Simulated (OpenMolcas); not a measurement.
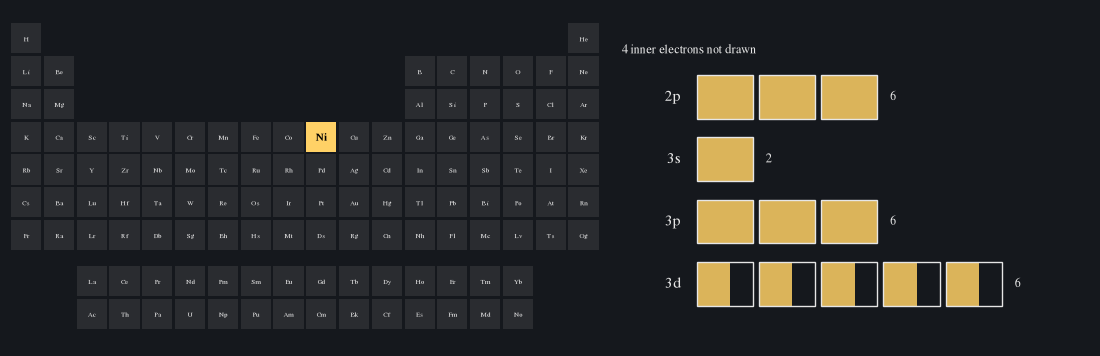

*Left, the place of nickel in the periodic table; right, the outer shells of the leading configuration of the lowest level: a box for each of the 2l + 1 orbitals, shaded by the share of the shell that is filled, with the electron count at the right.*

# Run report: Ni⁴⁺, multiconfigurational calculation

- system: Ni⁴⁺, among 6 point charges of −2 e at 1.66 Å, octahedron (Oh), whose field is part of the energies.
- method: state-averaged SS-CASPT2, IPEA shift 0.25, imaginary shift 0.1 hartree, closed shells 3s 3p correlated, active space 6 electrons in the shell 3d, basis ANO-RCC-VDZP, DKH2 scalar Hamiltonian, spin-orbit coupling by RASSI with atomic mean-field integrals (OpenMolcas)

**Input**
```
&GATEWAY
Coord
1

Ni 0.0 0.0 0.0
Basis=ANO-RCC-VDZP
Group=XYZ
NoMove
AngMom=0.0 0.0 0.0
AMFI
XField
3 Angstrom 0
1.660000 0.000000 0.000000 -2.000000
0.000000 1.660000 0.000000 -2.000000
0.000000 0.000000 1.660000 -2.000000
&SEWARD
&RASSCF
FileOrb=start.orb
Symmetry=1
Spin=5
nActEl=6 0 0
Inactive=3 6
Ras2=5 0
CIRoot=5 5 1
SDav=5
CIMx=300
Iter=120 100
PrWF=0.3
OrbListing=Nothing
MaxOrb=0
>>> COPY $Project.JobIph JOB001
&RASSCF
FileOrb=start.orb
Symmetry=1
Spin=3
nActEl=6 0 0
Inactive=3 6
Ras2=5 0
CIRoot=45 45 1
SDav=45
CIMx=300
Iter=120 100
PrWF=0.3
OrbListing=Nothing
MaxOrb=0
>>> COPY $Project.JobIph JOB002
&RASSCF
FileOrb=start.orb
Symmetry=1
Spin=1
nActEl=6 0 0
Inactive=3 6
Ras2=5 0
CIRoot=50 50 1
SDav=50
CIMx=300
Iter=120 100
PrWF=0.3
OrbListing=Nothing
MaxOrb=0
>>> COPY $Project.JobIph JOB003
&RASSI
NrOfJobIphs=3 5 45 50
1 2 3 4 5
1 2 3 4 5 6 7 8 9 10 11 12 13 14 15 16 17 18 19 20 21 22 23 24 25 26 27
28 29 30 31 32 33 34 35 36 37 38 39 40 41 42 43 44 45
1 2 3 4 5 6 7 8 9 10 11 12 13 14 15 16 17 18 19 20 21 22 23 24 25 26 27
28 29 30 31 32 33 34 35 36 37 38 39 40 41 42 43 44 45 46 47 48 49 50
IphNames
JOB001
JOB002
JOB003
EJob
SpinOrbit
DIPRint=1.0
SOCoupling=1000.0
Subsets=2
Property=9
'ANGMOM' 1 'ANGMOM' 2 'ANGMOM' 3 'MLTPL  1' 1 'MLTPL  1' 2 'MLTPL  1' 3
'AMFI' 1 'AMFI' 2 'AMFI' 3
SOProperty=3
'ANGMOM' 1 'ANGMOM' 2 'ANGMOM' 3
>>> COPY JOB001 $Project.JobIph
&CASPT2
Multistate=5 1 2 3 4 5
NoMult
Frozen=2 3
IPEA=0.25
Imaginary=0.1
MaxIter=60
WThr=0.0 0.3 0.05
PrWF=0.5
NoMix
>>> COPY JOB002 $Project.JobIph
&CASPT2
Multistate=45 1 2 3 4 5 6 7 8 9 10 11 12 13 14 15 16 17 18 19 20 21 22
23 24 25 26 27 28 29 30 31 32 33 34 35 36 37 38 39 40 41 42 43 44 45
NoMult
Frozen=2 3
IPEA=0.25
Imaginary=0.1
MaxIter=60
WThr=0.0 0.3 0.05
PrWF=0.5
NoMix
>>> COPY JOB003 $Project.JobIph
&CASPT2
Multistate=50 1 2 3 4 5 6 7 8 9 10 11 12 13 14 15 16 17 18 19 20 21 22
23 24 25 26 27 28 29 30 31 32 33 34 35 36 37 38 39 40 41 42 43 44 45 46
47 48 49 50
NoMult
Frozen=2 3
IPEA=0.25
Imaginary=0.1
MaxIter=60
WThr=0.0 0.3 0.05
PrWF=0.5
NoMix
```

The file start.orb holds starting orbitals from an earlier step. A driver script formed the levels outside the program, from RASSI's spin-orbit matrix and the CASPT2 energies (for multi-state variants, the effective Hamiltonian), averaged over the components of each term or state. The log and the time are those of the CASPT2 step.

Command:
```bash
OMP_NUM_THREADS=1 MOLCAS_MEM=1689 MOLCAS_PROJECT=a pymolcas a.inp > a.log  # once for each step of the input, in one work folder
```

**The program's output (extracts)**
```
--- CASPT2 ---
Orbital specifications:
      -----------------------

      Symmetry species                           1   2
                                                ag  au
      Frozen orbitals                            2   3
      Inactive orbitals                          1   3
      Active orbitals                            5   0
      Secondary orbitals                         7  13
      Deleted orbitals                           0   0
      Number of basis functions                 15  19
Type of calculation                        SS-CASPT2
      Fock operator                              state-specific
      IPEA shift                                 0.25
      Real shift                                 0.00
      Imaginary shift                            0.10
      The input orbitals will be transformed to quasi-canonical
Reference energy:       -1530.3193848741
      E2 (Non-variational):      -0.2984609118
      Shift correction:          -0.0000571116
      E2 (Variational):          -0.2985180234
      Total energy:           -1530.6179028974
      Residual norm:              0.0000000603
      Reference weight:           0.96401
      Contributions to the CASPT2 correlation energy
      Active & Virtual Only:         -0.0866657779
      One Inactive Excited:          -0.1481171566
      Two Inactive Excited:          -0.0636779773
Reference energy:       -1530.3193848741
      E2 (Non-variational):      -0.2984607280
      Shift correction:          -0.0000571298
      E2 (Variational):          -0.2985178579
      Total energy:           -1530.6179027319
      Residual norm:              0.0000000573
      Reference weight:           0.96401
      Contributions to the CASPT2 correlation energy
      Active & Virtual Only:         -0.0866656870
      One Inactive Excited:          -0.1481170629
      Two Inactive Excited:          -0.0636779782
::    CASPT2 Root  1     Total energy:  -1530.61790290
::    CASPT2 Root  2     Total energy:  -1530.61790273
::    CASPT2 Root  3     Total energy:  -1530.61790374
::    CASPT2 Root  4     Total energy:  -1530.58962448
::    CASPT2 Root  5     Total energy:  -1530.58961218
--- CASPT2 ---
Orbital specifications:
      -----------------------

      Symmetry species                           1   2
                                                ag  au
      Frozen orbitals                            2   3
      Inactive orbitals                          1   3
      Active orbitals                            5   0
      Secondary orbitals                         7  13
      Deleted orbitals                           0   0
      Number of basis functions                 15  19
Type of calculation                        SS-CASPT2
      Fock operator                              state-specific
      IPEA shift                                 0.25
      Real shift                                 0.00
      Imaginary shift                            0.10
      The input orbitals will be transformed to quasi-canonical
Reference energy:       -1530.1974380436
      E2 (Non-variational):      -0.3037809107
      Shift correction:          -0.0000543303
      E2 (Variational):          -0.3038352411
      Total energy:           -1530.5012732846
      Residual norm:              0.0000001358
      Reference weight:           0.96373
      Contributions to the CASPT2 correlation energy
      Active & Virtual Only:         -0.0874882129
      One Inactive Excited:          -0.1538314523
      Two Inactive Excited:          -0.0624612455
Reference energy:       -1530.1974380436
      E2 (Non-variational):      -0.3030214623
      Shift correction:          -0.0000537565
      E2 (Variational):          -0.3030752187
      Total energy:           -1530.5005132623
      Residual norm:              0.0000001219
      Reference weight:           0.96394
      Contributions to the CASPT2 correlation energy
      Active & Virtual Only:         -0.0872108819
      One Inactive Excited:          -0.1534537542
      Two Inactive Excited:          -0.0623568261
::    CASPT2 Root  1     Total energy:  -1530.50127328
::    CASPT2 Root  2     Total energy:  -1530.50051326
::    CASPT2 Root  3     Total energy:  -1530.50081347
::    CASPT2 Root  4     Total energy:  -1530.49056534
::    CASPT2 Root  5     Total energy:  -1530.49139087
::    CASPT2 Root  6     Total energy:  -1530.49044883
::    CASPT2 Root  7     Total energy:  -1530.48599039
::    CASPT2 Root  8     Total energy:  -1530.48572301
::    CASPT2 Root  9     Total energy:  -1530.48576933
::    CASPT2 Root 10     Total energy:  -1530.47362461
::    CASPT2 Root 11     Total energy:  -1530.47329877
::    CASPT2 Root 12     Total energy:  -1530.47853377
::    CASPT2 Root 13     Total energy:  -1530.47934008
::    CASPT2 Root 14     Total energy:  -1530.47927459
::    CASPT2 Root 15     Total energy:  -1530.47019084
::    CASPT2 Root 16     Total energy:  -1530.47019022
::    CASPT2 Root 17     Total energy:  -1530.47025807
::    CASPT2 Root 18     Total energy:  -1530.46305671
::    CASPT2 Root 19     Total energy:  -1530.45526966
::    CASPT2 Root 20     Total energy:  -1530.45549702
::    CASPT2 Root 21     Total energy:  -1530.45557639
::    CASPT2 Root 22     Total energy:  -1530.45892237
::    CASPT2 Root 23     Total energy:  -1530.45892091
::    CASPT2 Root 24     Total energy:  -1530.45898223
::    CASPT2 Root 25     Total energy:  -1530.44550330
::    CASPT2 Root 26     Total energy:  -1530.44529075
::    CASPT2 Root 27     Total energy:  -1530.43506059
::    CASPT2 Root 28     Total energy:  -1530.42807213
::    CASPT2 Root 29     Total energy:  -1530.42811093
::    CASPT2 Root 30     Total energy:  -1530.42809085
--- CASPT2 ---
Orbital specifications:
      -----------------------

      Symmetry species                           1   2
                                                ag  au
      Frozen orbitals                            2   3
      Inactive orbitals                          1   3
      Active orbitals                            5   0
      Secondary orbitals                         7  13
      Deleted orbitals                           0   0
      Number of basis functions                 15  19
Type of calculation                        SS-CASPT2
      Fock operator                              state-specific
      IPEA shift                                 0.25
      Real shift                                 0.00
      Imaginary shift                            0.10
      The input orbitals will be transformed to quasi-canonical
Reference energy:       -1530.1499647251
      E2 (Non-variational):      -0.2990528018
      Shift correction:          -0.0000492245
      E2 (Variational):          -0.2991020262
      Total energy:           -1530.4490667514
      Residual norm:              0.0000008570
      Reference weight:           0.96548
      Contributions to the CASPT2 correlation energy
      Active & Virtual Only:         -0.0866167991
      One Inactive Excited:          -0.1498980572
      Two Inactive Excited:          -0.0625379455
Reference energy:       -1530.1357230679
      E2 (Non-variational):      -0.3033939680
      Shift correction:          -0.0000536883
      E2 (Variational):          -0.3034476563
      Total energy:           -1530.4391707242
      Residual norm:              0.0000001452
      Reference weight:           0.96393
      Contributions to the CASPT2 correlation energy
      Active & Virtual Only:         -0.0868891752
      One Inactive Excited:          -0.1569212659
      Two Inactive Excited:          -0.0595835268
::    CASPT2 Root  1     Total energy:  -1530.44906675
::    CASPT2 Root  2     Total energy:  -1530.43917072
::    CASPT2 Root  3     Total energy:  -1530.43769762
::    CASPT2 Root  4     Total energy:  -1530.43828732
::    CASPT2 Root  5     Total energy:  -1530.42448418
::    CASPT2 Root  6     Total energy:  -1530.42459209
::    CASPT2 Root  7     Total energy:  -1530.42463920
::    CASPT2 Root  8     Total energy:  -1530.41697447
::    CASPT2 Root  9     Total energy:  -1530.41702983
::    CASPT2 Root 10     Total energy:  -1530.41646388
::    CASPT2 Root 11     Total energy:  -1530.40571863
::    CASPT2 Root 12     Total energy:  -1530.40570681
::    CASPT2 Root 13     Total energy:  -1530.40556591
::    CASPT2 Root 14     Total energy:  -1530.40566755
::    CASPT2 Root 15     Total energy:  -1530.40834231
::    CASPT2 Root 16     Total energy:  -1530.40885638
::    CASPT2 Root 17     Total energy:  -1530.40875477
::    CASPT2 Root 18     Total energy:  -1530.39350384
::    CASPT2 Root 19     Total energy:  -1530.39340852
::    CASPT2 Root 20     Total energy:  -1530.38800582
::    CASPT2 Root 21     Total energy:  -1530.38796102
::    CASPT2 Root 22     Total energy:  -1530.38798096
::    CASPT2 Root 23     Total energy:  -1530.37520013
::    CASPT2 Root 24     Total energy:  -1530.38973297
::    CASPT2 Root 25     Total energy:  -1530.38974436
::    CASPT2 Root 26     Total energy:  -1530.38973018
::    CASPT2 Root 27     Total energy:  -1530.36335576
::    CASPT2 Root 28     Total energy:  -1530.36334514
::    CASPT2 Root 29     Total energy:  -1530.33813402
::    CASPT2 Root 30     Total energy:  -1530.33003702
```

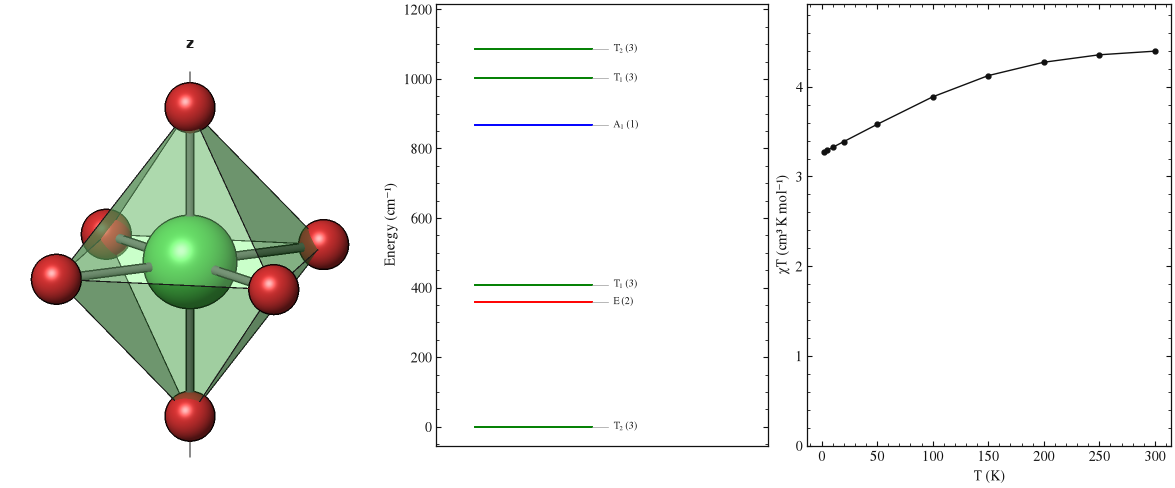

*Ni⁴⁺ (3d⁶) among 6 point charges of −2 e at 1.66 Å, arranged as: octahedron (Oh), with its levels and susceptibility. Labels give the representation in O, Td, D4 or D3 as the site allows (double group for half-integer spin) where it could be assigned and, in brackets, the degeneracy; spin-free states, where drawn, share the zero of the spin-orbit levels. Powder susceptibility by Van Vleck's formula.*

The ground level is T₂, 3-fold degenerate, 100 % from states of spin multiplicity 5. The next level lies at 358 cm⁻¹ (E). χT is 3.27 cm³ K mol⁻¹ at 2 K and 4.40 at 300 K, an effective moment of 5.93 μB.

**Results in brief**

- outcome: converged; degenerate states are split by up to 409 cm⁻¹
- energy of the lowest spin-free term: −1530.61790 hartree
- energy of the lowest spin-orbit level: −1530.62130 hartree
- CASPT2 correlation energy: −0.2985 hartree
- largest spread among components of a term: 408.6 cm⁻¹
- lowest reference weight: 0.955
- hardware: 1 CPU thread, shared host
- wall time: 3.4 s

**Notes**

The components of ³T1, which symmetry makes degenerate, are split by 409 cm⁻¹ in CASPT2, and those of 15 more by over 50 cm⁻¹. This is an artefact; the levels of such states rest on averages and are uncertain by about as much. To bear in mind: point charges lack covalency, field too small at true ligand charges; small active space favours high spin, ground spin may be wrong.
